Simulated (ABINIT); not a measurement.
## Phonon calculation, with input and output: ZrH$_{2}$ (part 1 of 2)

The run: phonon calculation of ZrH$_{2}$ (Fm-3m, 3 atoms in the cell). Method and program: Kohn-Sham DFT of a periodic cell, LDA, PseudoDojo NC SR LDA v0.4.1 standard, no spin polarisation (ABINIT 10.8.3).

The structure derives from a Materials Project entry.

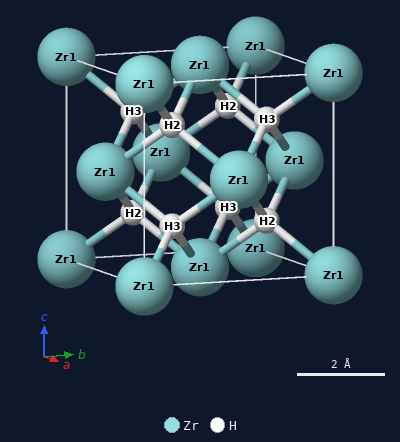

Figure 1. The structure (ball-and-stick view of the cell 4 times as large as that of the calculation, set on its symmetry axes, seen slightly off an axis; atoms are numbered from 1 in the order of the input). Near neighbours in the crystal (not all of them lie inside the picture): Zr has 8 H at 2.05 Å; H has 4 Zr at 2.05 Å.

Input:
```
# Datasets
ndtset 2

# Pseudopotentials
pp_dirpath "./"
pseudos "Zr.upf, H.upf"

# Structure
acell 3*1.0 Angstrom
rprim
     0.0000000000     2.3683271200     2.3683271200
     2.3683271200     0.0000000000     2.3683271200
     2.3683271200     2.3683271200     0.0000000000
ntypat 2
znucl 40 1
natom 3
typat 1 2 2
chkprim 0
chksymtnons 0
tolsym 1.0e-6
xred
            0.0            0.0            0.0
            1/4            1/4            1/4
            3/4            3/4            3/4

# Plane-wave basis
ecut 1006.821291 eV
ecutsm 0.5

# k points
ngkpt 6 6 6
nshiftk 4
shiftk
     0.5000000000     0.5000000000     0.5000000000
     0.5000000000     0.0000000000     0.0000000000
     0.0000000000     0.5000000000     0.0000000000
     0.0000000000     0.0000000000     0.5000000000

# Exchange and correlation
ixc 7

# Bands and occupations
nband 15
occopt 3
tsmear 0.05 eV

# SCF cycle
nstep 80

# Output
prteig 0
prtebands 0
prtwf 0
prtden 0
prtpot 0

# Dataset 1: ground state
kptopt1 1
tolvrs1 1.0e-15
prtwf1 1
tolwfr1 1.0e-14
nbdbuf1 4
nline1 6

# Dataset 2: response at q = 0 to atomic displacements
rfphon2 1
rfatpol2 1 3
rfdir2 1 1 1
getwfk2 1
kptopt2 2
nqpt2 1
qpt2 0.0 0.0 0.0
tolvrs2 1.0e-9
```

File mrgddb.in:
```
merged_DDB
ZrH2
2
runo_DS1_DDB
runo_DS2_DDB
```

File anaddb.abi:
```
ddb_filepath "merged_DDB"
output_file "anaddb.abo"
outdata_prefix "ana"
asr 2
chneut 0
dipdip 0
dieflag 0
enunit 0
eivec 1
nph1l 1
qph1l 0.0 0.0 0.0 1.0
```

Machine: 1 thread of Arm Neoverse V2, 112 GiB of memory available, shared host.

Command:
```bash
abinit run.abi > log 2>&1
mrgddb < mrgddb.in > mrgddb.log 2>&1
anaddb anaddb.abi > anaddb.log 2>&1
```

Log:
```
.Version 10.8.3 of ABINIT
 DATASET    1 : space group Fm -3 m (#225); Bravais cF (face-center cubic)
================================================================================
 Values of the parameters that define the memory need for DATASET  1.
     intxc =       0    ionmov =       0      iscf =       7    lmnmax =       6
     lnmax =       6     mgfft =      36  mpssoang =       3    mqgrid =    3001
     natom =       3  nloc_mem =       1    nspden =       1   nspinor =       1
    nsppol =       1      nsym =      48    n1xccc =    2501    ntypat =       2
    occopt =       3   xclevel =       1
       mpw =        1945          nfft =       46656          nkpt =          28
================================================================================
================================================================================

 DATASET    2 : space group Fm -3 m (#225); Bravais cF (face-center cubic)
================================================================================
 Values of the parameters that define the memory need for DATASET  2 (RF).
     intxc =       0      iscf =       7    lmnmax =       6     lnmax =       6
     mgfft =      36  mpssoang =       3    mqgrid =    3001     natom =       3
  nloc_mem =       1    nspden =       1   nspinor =       1    nsppol =       1
      nsym =      48    n1xccc =    2501    ntypat =       2    occopt =       3
   xclevel =       1
      nfft =       46656          nkpt =         432
================================================================================
================================================================================

--------------------------------------------------------------------------------
------------- Echo of variables that govern the present computation ------------
--------------------------------------------------------------------------------
 -outvars: echo values of preprocessed input variables --------
            acell      1.8897261259E+00  1.8897261259E+00  1.8897261259E+00 Bohr
              amu      9.12240000E+01  1.00794000E+00
          chkprim           0
      chksymtnons           0
             ecut      3.70000000E+01 Hartree
           ecutsm      5.00000000E-01 Hartree
           getwfk1          0
           getwfk2          1
              ixc           7
           jdtset        1    2
                       outvar_i_n : Printing only first  50 k-points.
           kptopt1          1
           kptopt2          2
         kptrlatt        6   -6    6     -6    6    6     -6   -6    6
          kptrlen      5.37058756E+01
            natom           3
            nband1         15
            nband2         15
           nbdbuf1          4
           nbdbuf2          2
           ndtset           2
            ngfft          36      36      36
             nkpt1         28
             nkpt2        432
            nline1          6
            nline2          4
             nqpt1          0
             nqpt2          1
            nstep          80
             nsym          48
           ntypat           2
                       prtocc : prtvol=0, do not print more k-points.
           occopt           3
        optdriver1          0
        optdriver2          1
           prtden           0
        prtebands           0
           prteig           0
            prtwf1          1
            prtwf2          0
           rfphon1          0
           rfphon2          1
            rprim      0.0000000000E+00  2.3683271200E+00  2.3683271200E+00
                       2.3683271200E+00  0.0000000000E+00  2.3683271200E+00
                       2.3683271200E+00  2.3683271200E+00  0.0000000000E+00
           shiftk      5.00000000E-01  5.00000000E-01  5.00000000E-01
          spgroup         225
           tolsym      1.00000000E-06
           tolvrs1     1.00000000E-15
           tolvrs2     1.00000000E-09
           tolwfr1     1.00000000E-14
           tolwfr2     0.00000000E+00
           tsmear      1.83746611E-03 Hartree
            typat      1  2  2
                       outvars : Printing only first  50 k-points.
           xangst      0.0000000000E+00  0.0000000000E+00  0.0000000000E+00
                       1.1841635600E+00  1.1841635600E+00  1.1841635600E+00
                       3.5524906800E+00  3.5524906800E+00  3.5524906800E+00
            xcart      0.0000000000E+00  0.0000000000E+00  0.0000000000E+00
                       2.2377448167E+00  2.2377448167E+00  2.2377448167E+00
                       6.7132344500E+00  6.7132344500E+00  6.7132344500E+00
             xred      0.0000000000E+00  0.0000000000E+00  0.0000000000E+00
                       2.5000000000E-01  2.5000000000E-01  2.5000000000E-01
                       7.5000000000E-01  7.5000000000E-01  7.5000000000E-01
            znucl       40.00000    1.00000

================================================================================

 chkinp: Checking input parameters for consistency, jdtset=   1.

 chkinp: Checking input parameters for consistency, jdtset=   2.

================================================================================
== DATASET  1 ==================================================================

--- !DatasetInfo
iteration_state: {dtset: 1, }
dimensions: {natom: 3, nkpt: 28, mband: 15, nsppol: 1, nspinor: 1, nspden: 1, mpw: 1945, }
cutoff_energies: {ecut:  37.0, pawecutdg:  -1.0, }
electrons: {nelect:   1.40000000E+01, charge:   0.00000000E+00, occopt:   3.00000000E+00, tsmear:   1.83746611E-03, }
meta: {optdriver: 0, ionmov: 0, optcell: 0, iscf: 7, paral_kgb: 0, }
...

 Exchange-correlation functional for the present dataset will be:
  LDA: Perdew-Wang 92 LSD fit to Ceperley-Alder data - ixc=7
  J.P.Perdew and Y.Wang, PRB 45, 13244 (1992)

 Real(R)+Recip(G) space primitive vectors, cartesian coordinates (Bohr,Bohr^-1):
 R(1)=  0.0000000  4.4754896  4.4754896  G(1)= -0.1117196  0.1117196  0.1117196
 R(2)=  4.4754896  0.0000000  4.4754896  G(2)=  0.1117196 -0.1117196  0.1117196
 R(3)=  4.4754896  4.4754896  0.0000000  G(3)=  0.1117196  0.1117196 -0.1117196
 Unit cell volume ucvol=  1.7928818E+02 bohr^3
 Angles (23,13,12)=  6.00000000E+01  6.00000000E+01  6.00000000E+01 degrees

 getcut: wavevector=  0.0000  0.0000  0.0000  ngfft=  36  36  36
         ecut(hartree)=     37.000   => boxcut(ratio)=   2.07721

--- Pseudopotential description ------------------------------------------------
- pspini: atom type   1  psp file is ./Zr.upf
  40.00000  12.00000  180309                  znucl, zion, pspdat
12 -1012 2 -1 1584                            pspcod,pspxc,lmax,lloc,mmax
     nproj     2     2     2

- pspini: atom type   2  psp file is ./H.upf
   1.00000   1.00000  180309                  znucl, zion, pspdat
12 -1012 1 -1 1180                            pspcod,pspxc,lmax,lloc,mmax
     nproj     2     1     0

   2.74175321E+02                                ecore*ucvol(ha*bohr**3)
--------------------------------------------------------------------------------

================================================================================

--- !BeginCycle
iteration_state: {dtset: 1, }
solver: {iscf: 7, nstep: 80, nline: 6, wfoptalg: 0, }
tolerances: {tolwfr: 1.00E-14, tolvrs: 1.00E-15, }
...

     iter   Etot(hartree)      deltaE(h)  residm     vres2
 ETOT  1  -51.869100569304    -5.187E+01 3.790E-02 1.100E+02
 ETOT  2  -51.903988735738    -3.489E-02 3.760E-06 1.188E+01
 ETOT  3  -51.905897486687    -1.909E-03 8.000E-05 1.902E-02
 ETOT  4  -51.905899497539    -2.011E-06 9.145E-08 7.396E-04
 ETOT  5  -51.905899557028    -5.949E-08 7.370E-09 2.263E-06
 ETOT  6  -51.905899557254    -2.256E-10 1.923E-11 9.001E-09
 ETOT  7  -51.905899557253     5.400E-13 4.078E-14 3.671E-11
 ETOT  8  -51.905899557253     4.974E-14 6.835E-15 6.819E-13
 ETOT  9  -51.905899557254    -7.248E-13 6.623E-15 2.168E-14
 ETOT 10  -51.905899557253     1.471E-12 6.592E-15 3.295E-16

 At SCF step   10  max residual=  6.59E-15 < tolwfr=  1.00E-14 AND vres2   =  3.29E-16 < tolvrs=  1.00E-15 =>converged.

 Cartesian components of stress tensor (hartree/bohr^3)
  sigma(1 1)= -9.68096131E-07  sigma(3 2)=  0.00000000E+00
  sigma(2 2)= -9.68096131E-07  sigma(3 1)=  0.00000000E+00
  sigma(3 3)= -9.68096131E-07  sigma(2 1)=  0.00000000E+00

--- !ResultsGS
iteration_state: {dtset: 1, }
comment   : Summary of ground state results
lattice_vectors:
- [  0.0000000,   4.4754896,   4.4754896, ]
- [  4.4754896,   0.0000000,   4.4754896, ]
- [  4.4754896,   4.4754896,   0.0000000, ]
lattice_lengths: [   6.32930,    6.32930,    6.32930, ]
lattice_angles: [ 60.000,  60.000,  60.000, ] # degrees, (23, 13, 12)
lattice_volume:   1.7928818E+02
convergence: {deltae:  1.471E-12, res2:  3.295E-16, residm:  6.592E-15, diffor: null, }
etotal    :  -5.19058996E+01
entropy   :   0.00000000E+00
fermie    :   3.79137747E-01
cartesian_stress_tensor: # hartree/bohr^3
- [ -9.68096131E-07,   0.00000000E+00,   0.00000000E+00, ]
- [  0.00000000E+00,  -9.68096131E-07,   0.00000000E+00, ]
- [  0.00000000E+00,   0.00000000E+00,  -9.68096131E-07, ]
pressure_GPa:   2.8482E-02
xred      :
- [  0.0000E+00,   0.0000E+00,   0.0000E+00, Zr]
- [  2.5000E-01,   2.5000E-01,   2.5000E-01,  H]
- [  7.5000E-01,   7.5000E-01,   7.5000E-01,  H]
cartesian_forces: # hartree/bohr
- [ -0.00000000E+00,  -0.00000000E+00,  -0.00000000E+00, ]
- [ -0.00000000E+00,  -0.00000000E+00,  -0.00000000E+00, ]
- [ -0.00000000E+00,  -0.00000000E+00,  -0.00000000E+00, ]
force_length_stats: {min:   0.00000000E+00, max:   0.00000000E+00, mean:   0.00000000E+00, }
...

 Integrated electronic density in atomic spheres:
 ------------------------------------------------
 Atom  Sphere_radius  Integrated_density
    1        2.00000          8.41257273
    2        2.00000          1.69952660
    3        2.00000          1.69952660
================================================================================

 ----iterations are completed or convergence reached----

 Mean square residual over all n,k,spin=   72.766E-17; max=  65.915E-16
 reduced coordinates (array xred) for    3 atoms
       0.000000000000      0.000000000000      0.000000000000
       0.250000000000      0.250000000000      0.250000000000
       0.750000000000      0.750000000000      0.750000000000
 rms dE/dt=  0.0000E+00; max dE/dt=  0.0000E+00; dE/dt below (all hartree)
    1       0.000000000000      0.000000000000      0.000000000000
    2       0.000000000000      0.000000000000      0.000000000000
    3       0.000000000000      0.000000000000      0.000000000000
```

Time and hardware: the LDA phonon run behind this took 3.8 min of wall time on one thread of Arm Neoverse V2. The machine was shared, so the time is rough.
